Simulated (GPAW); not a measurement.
# The band structure of AlGaN₂

AlGaN₂ in the trigonal space group P3m1, with a = 3.145 Å and c = 5.097 Å. The plot shows bands calculated in GPAW with the LDA functional (a plane-wave cutoff of 600 eV). Dots are the computed points. Zero is the top of the valence band.

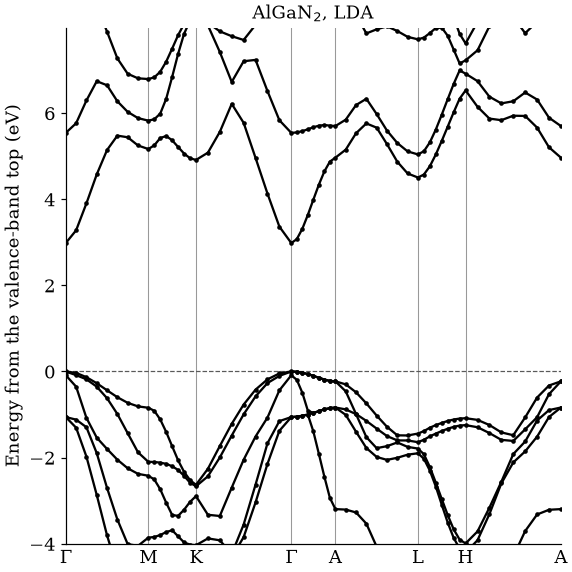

## Exercises

1. Where on the path is the highest filled state?
2. Where does the lowest empty state lie?
3. Is the gap on this path direct, and how large is it?

## Answers

1. At Γ.
2. At Γ.
3. Direct, 2.98 eV.

Gaps from LDA tend to fall short of measured ones, often by a third or more. Whether AlGaN₂ takes this structure at room conditions isn't tested here.

Measured cost of this study's runs, whether or not they are used above (GPAW, LDA, AlGaN2, 4 atoms, cutoff 600 eV), all on 4 MPI ranks of Arm Neoverse V1, shared host:

| run | k-mesh | wall time |
| --- | --- | --- |
| SCF | 9×9×6 | 10 s |
| bands | – | 9.1 s |

Each time is that of one step. Some steps read the files of earlier runs, which need not all be listed here.
